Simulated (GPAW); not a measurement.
# Bands by layer and vacuum level of bilayer AB-type graphene, part 2 of 4

How far below the vacuum do the levels of bilayer AB-type graphene lie, and where along the normal do they sit?

What experiments report for this system:
- Band energy, gamma1 interlayer hopping, equal to the splitting of the two conduction bands at K; from SWM fit: 0.3 eV (resonant Raman, G' band dispersion with double-resonance fit; exfoliated bilayer flake on 300 nm SiO2/Si; Tight-binding (SWM) parameter fitted to double-resonance Raman dispersion, not a directly observed band splitting; some SWM parameters not determined.). “Probing the Electronic Structure of Bilayer Graphene by Raman Scattering”, 2007, arxiv:0708.1345.
- Band energy, crossing of 2p-pi and 2p-sigma bands, below Fermi level: 5.8 eV (UPS, He I; as-grown CVD bilayer on CuNi(111); UPS peak, not momentum resolved; band crossing assigned from literature; bilayer on metal substrate). “Chemically Induced Transformation of CVD-Grown Bilayer Graphene into Single Layer Diamond”, 2019, arxiv:1901.02131.
- Work function, 2 ML region (tentatively 3x3-like interface): 4.42 eV (threshold X-PEEM, erfc fit, Schottky corrected; furnace (CCS) grown on 6H-SiC(000-1), 2 ML region; local region on SiC; value depends on interface chemical state and charge transfer; interface assignment tentative; Schottky-corrected threshold). “Microscopic correlation between chemical and electronic states in epitaxial graphene on SiC(000-1)”, 2011, arxiv:1104.1359.

GPAW 26.7.0; DFT, LDA, PAW datasets of GPAW, plane waves, scalar-relativistic.

So far: Starting point; The crystal that the slab is cut from.

## Step 3: Relaxation

System of this step: C. The cell holds 4 atoms: 4 C. Its edges and angles: a = 2.460 Å, b = 2.460 Å, c = 18.388 Å, α = 90.0°, β = 90.0°, γ = 120.0°. It derives from C. How the cell was made: sheets cut from a layered crystal; 2 sheets. Regions: L1, 2 atoms (2 C); L2, 2 atoms (2 C). Vacuum lies along c.

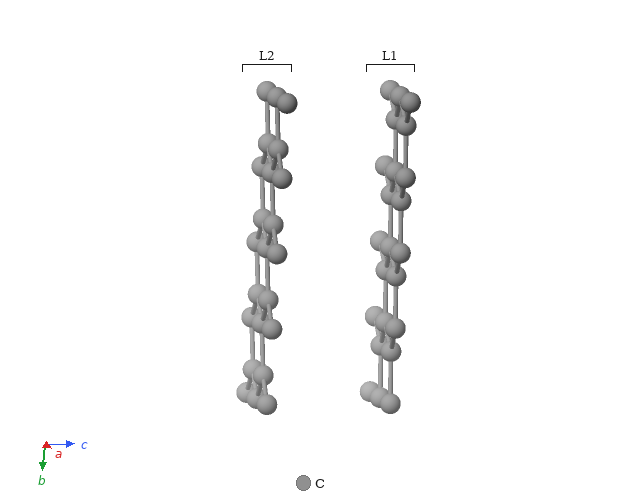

The cell of this step (carbon grey). Bonds to atoms that aren't drawn are left out. 2×4×1 cells are drawn. Some periodic images of atoms are drawn too.

Levels and vacuum steps follow bond lengths, so the atoms are relaxed first.

The input, run.py:

```python
import json
import numpy as np
from ase import Atoms
from ase.parallel import paropen
from gpaw import GPAW, PW, FermiDirac, Mixer, MixerDif, setup_paths
from ase.constraints import FixAtoms
from ase.optimize import BFGS

atoms = Atoms(['C', 'C', 'C', 'C'],
              cell=[[2.46, 0.0, 0.0], [-1.23, 2.130422, 0.0], [0.0, 0.0, 18.388333]],
              scaled_positions=[[0.666667, 0.333333, 0.592133], [0.0, 0.0, 0.591163], [0.333333, 0.666667, 0.409807], [0.0, 0.0, 0.407867]],
              pbc=(True, True, True))
params = dict(mode=PW(500),
              xc='LDA',
              kpts={'size': (18, 18, 1), 'gamma': True},
              occupations=FermiDirac(0.05),
              nbands=-8,
              maxiter=200,
              txt='gs.txt',
              mixer=Mixer(0.05, 8, 80))
atoms.calc = calc = GPAW(**params)
opt = BFGS(atoms, trajectory='relax.traj', logfile='relax.log')
done = opt.run(fmax=0.03, steps=45)
atoms.get_potential_energy()
ef = calc.get_fermi_level()
nk, ns = len(calc.get_ibz_k_points()), calc.get_number_of_spins()
out = dict(free=atoms.get_potential_energy(force_consistent=True), ef=ef, nel=calc.get_number_of_electrons(), cell=atoms.cell[:], frac=atoms.get_scaled_positions(wrap=False),
           eig=[[calc.get_eigenvalues(k, s) for k in range(nk)] for s in range(ns)], forces=atoms.get_forces(apply_constraint=False), done=bool(done))
out['v'] = calc.get_electrostatic_potential().mean(axis=(0, 1))
with paropen('out.json', 'w') as f:
    json.dump(out, f, default=lambda a: a.tolist())
```

The run is started by

```console
OMP_NUM_THREADS=1 mpirun -n 4 gpaw python run.py > run.log
```

Numbers of over 12 decimals in the logs are rounded to 6 here.

What it wrote:

```text
__  _  _
 | _ |_)|_||  |
 |__||  | ||/\| - 26.7.0

units:  Angstrom and eV
cores:  4
OpenMP: True

Versions:

Paths:

Git-hashes:

OMP_NUM_THREADS: 1

Environment variables:
  GPAW_CPUPY:          False
  GPAW_DEBUG:          False
  GPAW_MPI_BACKEND:    cgpaw
  GPAW_MPI_OPTIONS:    None
  GPAW_NO_C_EXTENSION: False
  GPAW_NO_GPU_MPI:     False
  GPAW_TRACE:          False
  GPAW_USE_GPUS:       False

Input parameters:
  mode=PW(ecut=500.0),
  kpts=MonkhorstPack(size=(18, 18, 1), gamma=True),
  maxiter=200,
  mixer=Pulay(name='pulay', nmaxold=8, beta=0.05, weight=80, sigma=0.015, g_ss=None),
  nbands=-8,
  occupations=Occupations(name='fermi-dirac', width=0.05, fixmagmom=False),
  xc=XC(name='LDA')

Diagonalizing LCAO Hamiltonian
Converting LCAO to pw mode

       C   C

       CC

Atoms  # Å, Bohr magnetons
|   | symbol |         x |        y |         z |    initial magnetic moments |
|---|--------|-----------|----------|-----------|-----------------------------|
| 0 |      C |  1.230001 | 0.710140 | 10.888339 | ( 0.0000,  0.0000,  0.0000) |
| 1 |      C |  0.000000 | 0.000000 | 10.870502 | ( 0.0000,  0.0000,  0.0000) |
| 2 |      C | -0.000001 | 1.420282 |  7.535668 | ( 0.0000,  0.0000,  0.0000) |
| 3 |      C |  0.000000 | 0.000000 |  7.499994 | ( 0.0000,  0.0000,  0.0000) |

Unit cell  # Å
| periodic |         x |        y |         z |   lengths |     angles |
|----------|-----------|----------|-----------|-----------|------------|
|      yes |  2.460000 | 0.000000 |  0.000000 |  2.460000 |  90.000000 |
|      yes | -1.230000 | 2.130422 |  0.000000 |  2.460000 |  90.000000 |
|      yes |  0.000000 | 0.000000 | 18.388333 | 18.388333 | 120.000006 |

Number of symmetries: 1
Symmetry operations  # r_c * U_cc + t_c -> r_c
|   | kind |            matrix            |
|---|------|------------------------------|
| 0 |  E   |  1, 0, 0,  0, 1, 0,  0, 0, 1 |

BZ-sampling:
  Number of BZ points: 324
  Number of IBZ points: 164

  Monkhorst-Pack size: [18, 18, 1]
  Monkhorst-Pack shift: [0.027778, 0.027778, 0.0]

K-points  # in reciprocal-cell coordinates
|     |                                coordinates |     weight |
|-----|--------------------------------------------|------------|
|   0 | ( -0.00000000,  -0.00000000,   0.00000000) | 0.00308642 |
|   1 | ( -0.00000000,   0.05555556,   0.00000000) | 0.00617284 |
|   2 | ( -0.00000000,   0.11111111,   0.00000000) | 0.00617284 |
|   3 | ( -0.00000000,   0.16666667,   0.00000000) | 0.00617284 |
|   4 | ( -0.00000000,   0.22222222,   0.00000000) | 0.00617284 |
|   5 | ( -0.00000000,   0.27777778,   0.00000000) | 0.00617284 |
|   6 | ( -0.00000000,   0.33333333,   0.00000000) | 0.00617284 |
|   7 | ( -0.00000000,   0.38888889,   0.00000000) | 0.00617284 |
|   8 | ( -0.00000000,   0.44444444,   0.00000000) | 0.00617284 |
|   9 | ( -0.00000000,   0.50000000,   0.00000000) | 0.00308642 |
| ... |                                            |            |
| 163 | (  0.50000000,   0.50000000,   0.00000000) | 0.00308642 |

Plane wave coefficients: 2497
Cutoff: 500.0 eV

Spin-components: 1 (collinear spins)
Bands:           16
Projectors:      20
Spin-degeneracy: 2
Datatype:        complex128

  Storage: CPU
  Wave functions: 104_834_048 bytes (26_208_512 per core)
  Projectors: 117_938_304 bytes (29_484_576 per core)

Parallelization:
  kpt:    4
  domain: 1
  band:   1

Density:
  Valence electrons: 16.0
  Components: 1
  Grid points: [14 14 96]
  Charge: 0.0  # |e|

Potential:
  Grid points: [14 14 96]

species:
  C:
    name:    Carbon
    Z:       6.0
    valence: 4
    core:    2
    charge:  0.0  # [|e|]
    file:    C.LDA.gz
    compensation charges:
      type: gauss
      rc: 0.20  # [Å]
      lmax: 2
    cutoffs:
      filter: 1.14  # [Å]
      core: 1.14  # [Å]
    projectors
    | kind |    occ | energy [eV] | rcut [Å] |
    |------|--------|-------------|----------|
    |   2s |  2.000 |     -13.639 |    0.635 |
    |   2p |  2.000 |      -5.414 |    0.635 |
    |    s |        |      13.573 |    0.635 |
    |    p |        |      21.797 |    0.635 |
    |    d |        |       0.000 |    0.635 |

    Using partial waves for C as LCAO basis

Reference energy: -4075.210151  # eV

eigensolver:
  PPCG
  Converge bands: occupied
  niter=2

density mixing:
  Pulay-Mixer
  Linear mixing parameters: 0.05
  Old densities: 8
  Fourier metric: weight=80, sigma=0.015

occupation numbers:
  Fermi-Dirac:
    width: 0.0500  # eV

poisson solver:
  ecut: 4000.0  # eV

xc functional:
  name: None

Initialization done in: 1.613 s

convergence criteria:
- Maximum [total energy] change in last 3 cyles: 0.0005 eV / valence electron
- Maximum integral of absolute [dens]ity change: 0.0001 electrons / valence electron
- Maximum integral of absolute [eigenst]ate change: 4e-08 eV^2 / valence electron
maximum number of iterations: 200

SCF iterations
|iter     |     time |      energy | eigst |  dens |
|---------|----------|-------------|-------|-------|
|iter:   1|       0s |  -42.697723 | +0.62 |       |
|iter:   2|       2s |  -42.420465 | -0.99 | -0.74 |
|iter:   3|       5s |  -40.472725 | -0.70 | -0.77 |
|iter:   4|       7s |  -40.390926 | -2.08 | -1.47 |
|iter:   5|      10s |  -40.408360 | -2.63 | -1.52 |
|iter:   6|      12s |  -40.399821 | -2.89 | -1.93 |
|iter:   7|      14s |  -40.398246 | -3.74 | -2.22 |
|iter:   8|      16s |  -40.398214c| -5.21 | -2.99 |
|iter:   9|      19s |  -40.398236c| -5.87 | -3.18 |
|iter:  10|      21s |  -40.398231c| -6.39 | -3.42 |
|iter:  11|      23s |  -40.398234c| -7.06 | -3.66 |
|iter:  12|      26s |  -40.398234c| -7.60c| -4.11c|

Converged in 12 steps
SCF loop duration: 27.660 s (2.305 s/step)
Energy contributions relative to reference atoms: (reference = -4075.210151)

Energy contributions:
  Kinetic:          36.891898
  Coulomb:         -37.496084
  Zero:              0.039614
  External:          0.000000
  Xc:              -39.833229
  Entropy:          -0.000866
  Spinorbit:         0.000000
  ----------------------------
  Free energy:     -40.398667
  Extrapolated:    -40.398234

dipole moment: (-4.859998, -8.417117, -0.000211)  # |e|*Ang

Fermi level: -0.725
Eigenvalues  # (at kpt = [-0.000, -0.000, 0.000])
| band index |      eig [eV] | occ [0-2] |
|------------|---------------|-----------|
|          0 |       -20.143 |     2.000 |
|          1 |       -19.985 |     2.000 |
|          2 |        -8.893 |     2.000 |
|          3 |        -7.883 |     2.000 |
|          4 |        -3.734 |     2.000 |
|          5 |        -3.734 |     2.000 |
|          6 |        -3.723 |     2.000 |
|          7 |        -3.723 |     2.000 |
|          8 |         2.761 |     0.000 |
|          9 |         3.330 |     0.000 |
|         10 |         4.020 |     0.000 |
|         11 |         5.555 |     0.000 |
|         12 |         5.738 |     0.000 |
|         13 |         7.596 |     0.000 |
|         14 |         7.596 |     0.000 |
|         15 |         7.624 |     0.000 |

Gap: 0.010 eV
Transition (v -> c):
  (s=0, k=114, n=7, [0.33, 0.33, 0.00]) -> (s=0, k=114, n=8, [0.33, 0.33, 0.00])
No difference between direct/indirect transitions

Forces  # eV/Ang
|        x |        y |        z |
|----------|----------|----------|
| -0.00006 |  0.00004 | -0.31219 |  # C    0
|  0.00007 | -0.00004 |  0.30210 |  # C    1
|  0.00007 | -0.00004 | -0.63526 |  # C    2
| -0.00005 |  0.00003 |  0.64399 |  # C    3

Force computation time: 0.225  # s

       C   C

       CC

Atoms  # Å, Bohr magnetons
|   | symbol |         x |         y |         z |    initial magnetic moments |
|---|--------|-----------|-----------|-----------|-----------------------------|
| 0 |      C |  1.230000 |  0.710140 | 10.883879 | ( 0.0000,  0.0000,  0.0000) |
| 1 |      C |  0.000001 | -0.000001 | 10.874818 | ( 0.0000,  0.0000,  0.0000) |
| 2 |      C | -0.000000 |  1.420281 |  7.526592 | ( 0.0000,  0.0000,  0.0000) |
| 3 |      C | -0.000001 |  0.000000 |  7.509194 | ( 0.0000,  0.0000,  0.0000) |

Unit cell  # Å
| periodic |         x |        y |         z |   lengths |     angles |
|----------|-----------|----------|-----------|-----------|------------|
|      yes |  2.460000 | 0.000000 |  0.000000 |  2.460000 |  90.000000 |
|      yes | -1.230000 | 2.130422 |  0.000000 |  2.460000 |  90.000000 |
|      yes |  0.000000 | 0.000000 | 18.388333 | 18.388333 | 120.000006 |

Initialization done in: 0.348 s

convergence criteria:
- Maximum [total energy] change in last 3 cyles: 0.0005 eV / valence electron
- Maximum integral of absolute [dens]ity change: 0.0001 electrons / valence electron
- Maximum integral of absolute [eigenst]ate change: 4e-08 eV^2 / valence electron
maximum number of iterations: 200

SCF iterations
|iter     |     time |      energy | eigst |  dens |
|---------|----------|-------------|-------|-------|
|iter:   1|      28s |  -40.409061 | -2.82 |       |
|iter:   2|      30s |  -40.409041 | -4.77 | -3.17 |
|iter:   3|      33s |  -40.408975c| -5.86 | -3.24 |
|iter:   4|      35s |  -40.408972c| -7.44c| -3.46 |
|iter:   5|      38s |  -40.408958c| -6.47 | -3.48 |
|iter:   6|      40s |  -40.408957c| -7.58c| -3.74 |
|iter:   7|      42s |  -40.408956c| -7.36 | -3.93 |
|iter:   8|      45s |  -40.408956c| -7.83c| -4.26c|

Converged in 8 steps
SCF loop duration: 18.477 s (2.310 s/step)
Energy contributions relative to reference atoms: (reference = -4075.210151)

Energy contributions:
  Kinetic:          36.927603
  Coulomb:         -37.527722
  Zero:              0.039585
  External:          0.000000
  Xc:              -39.847988
  Entropy:          -0.000866
  Spinorbit:         0.000000
  ----------------------------
  Free energy:     -40.409389
  Extrapolated:    -40.408956

dipole moment: (-0.000015, -0.000003, -0.000211)  # |e|*Ang

Fermi level: -0.723
Eigenvalues  # (at kpt = [-0.000, -0.000, 0.000])
| band index |      eig [eV] | occ [0-2] |
|------------|---------------|-----------|
[...]
Gap: 0.004 eV
Transition (v -> c):
  (s=0, k=114, n=7, [0.33, 0.33, 0.00]) -> (s=0, k=114, n=8, [0.33, 0.33, 0.00])
No difference between direct/indirect transitions

Forces  # eV/Ang
|        x |        y |        z |
|----------|----------|----------|
|  0.00003 | -0.00002 | -0.15618 |  # C    0
| -0.00004 |  0.00002 |  0.14421 |  # C    1
| -0.00003 |  0.00001 | -0.30753 |  # C    2
|  0.00003 | -0.00002 |  0.32177 |  # C    3

Force computation time: 0.243  # s

       C   C

       CC

Atoms  # Å, Bohr magnetons
|   | symbol |         x |         y |         z |    initial magnetic moments |
|---|--------|-----------|-----------|-----------|-----------------------------|
| 0 |      C |  1.230001 |  0.710140 | 10.879490 | ( 0.0000,  0.0000,  0.0000) |
| 1 |      C | -0.000000 |  0.000000 | 10.878870 | ( 0.0000,  0.0000,  0.0000) |
| 2 |      C | -0.000001 |  1.420282 |  7.517951 | ( 0.0000,  0.0000,  0.0000) |
| 3 |      C |  0.000000 | -0.000000 |  7.518236 | ( 0.0000,  0.0000,  0.0000) |

Unit cell  # Å
| periodic |         x |        y |         z |   lengths |     angles |
|----------|-----------|----------|-----------|-----------|------------|
|      yes |  2.460000 | 0.000000 |  0.000000 |  2.460000 |  90.000000 |
|      yes | -1.230000 | 2.130422 |  0.000000 |  2.460000 |  90.000000 |
|      yes |  0.000000 | 0.000000 | 18.388333 | 18.388333 | 120.000006 |

Initialization done in: 0.360 s

convergence criteria:
- Maximum [total energy] change in last 3 cyles: 0.0005 eV / valence electron
- Maximum integral of absolute [dens]ity change: 0.0001 electrons / valence electron
- Maximum integral of absolute [eigenst]ate change: 4e-08 eV^2 / valence electron
maximum number of iterations: 200

SCF iterations
|iter     |     time |      energy | eigst |  dens |
|---------|----------|-------------|-------|-------|
|iter:   1|      47s |  -40.412431c| -2.85 |       |
|iter:   2|      50s |  -40.412444c| -4.83 | -3.30 |
|iter:   3|      52s |  -40.412436c| -6.26 | -3.35 |
|iter:   4|      55s |  -40.412436c| -7.57c| -3.56 |
|iter:   5|      57s |  -40.412435c| -7.11 | -3.61 |
|iter:   6|      58s |  -40.412435c| -7.80c| -4.17c|

Converged in 6 steps
SCF loop duration: 12.943 s (2.157 s/step)
Energy contributions relative to reference atoms: (reference = -4075.210151)

Energy contributions:
  Kinetic:          36.936313
  Coulomb:         -37.535332
  Zero:              0.039576
  External:          0.000000
  Xc:              -39.852558
  Entropy:          -0.000866
  Spinorbit:         0.000000
  ----------------------------
  Free energy:     -40.412868
  Extrapolated:    -40.412435

dipole moment: (-0.000009, -0.000038, -0.000218)  # |e|*Ang

Fermi level: -0.722
Eigenvalues  # (at kpt = [-0.000, -0.000, 0.000])
| band index |      eig [eV] | occ [0-2] |
|------------|---------------|-----------|
[...]
|          8 |         2.768 |     0.000 |
|          9 |         3.332 |     0.000 |
|         10 |         4.023 |     0.000 |
|         11 |         5.557 |     0.000 |
|         12 |         5.747 |     0.000 |
|         13 |         7.597 |     0.000 |
|         14 |         7.598 |     0.000 |
|         15 |         7.624 |     0.000 |

Gap: 0.001 eV
Transition (v -> c):
  (s=0, k=114, n=7, [0.33, 0.33, 0.00]) -> (s=0, k=114, n=8, [0.33, 0.33, 0.00])
No difference between direct/indirect transitions

Forces  # eV/Ang
|        x |        y |        z |
|----------|----------|----------|
| -0.00008 |  0.00005 | -0.00795 |  # C    0
|  0.00007 | -0.00004 | -0.00555 |  # C    1
|  0.00006 | -0.00003 |  0.00036 |  # C    2
| -0.00006 |  0.00003 |  0.00808 |  # C    3

Force computation time: 0.254  # s

timing:  # [seconds]
  Total:  62.219  # ━━━━━━━━━━━━━━━━━━━━━━━━━━━━━━━━━━━━━━━━━━━━━━━━━━━━━━━━━
  Init:    1.143  # ━
  SCF:    59.080  # ━━━━━━━━━━━━━━━━━━━━━━━━━━━━━━━━━━━━━━━━━━━━━━━━━━━━━━
  Forces:  0.722  # ╸
  Move:    0.707  # ╸

Max RSS: 216.031  # MiB
```

The job ended after 64 s (4 MPI ranks of Arm Neoverse V1, shared host).

Step by step:

```csv
step,energy less that of the first step (eV),largest force (eV/Å)
1,0.0000,0.6440
2,-0.0107,0.3218
3,-0.0142,0.0081
```

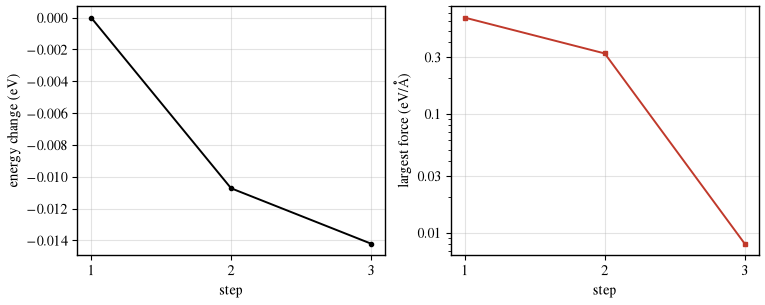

Energy and largest force along the relaxation.

The atoms that moved most (Å):

```csv
atom,dx,dy,dz,length
C4,0.000,0.000,0.018,0.018
C3,0.000,0.000,-0.018,0.018
C1,0.000,0.000,-0.009,0.009
C2,0.000,0.000,0.008,0.008
```

Final coordinates:

```xyz
4
Lattice="2.4600 0.0000 0.0000 -1.2300 2.1304 0.0000 0.0000 0.0000 18.3883" Properties=species:S:1:pos:R:3
C     1.2300    0.7101   10.8795
C     0.0000    0.0000   10.8789
C     0.0000    1.4203    7.5180
C     0.0000    0.0000    7.5182
```

Numbers from this step:

```yaml
free_energy: -40.41 eV
fermi_energy: -0.7224 eV
work_function_upper_face: 4.564 eV
work_function_lower_face: 4.564 eV
```

The relaxation ends 3.6 meV an atom lower, with a reported largest force of 0.0081 eV/Å.

(Continued in part 3 of 4.)

[Logs are printed without paths, hosts, clocks, repeated set-up lines and the standing remarks that a program may print on its own settings, such as how far it seeks lower states.]

[Hosts, paths, dates, database ids (printed as entryN), source tags and the programs' standing remarks are cut or masked in the printed files.]

[Maps of the electrostatic potential energy from the unnamed code leave out the sawtooth potential of an applied field or a dipole correction, so their vacuum need not be flat; work functions include it.]
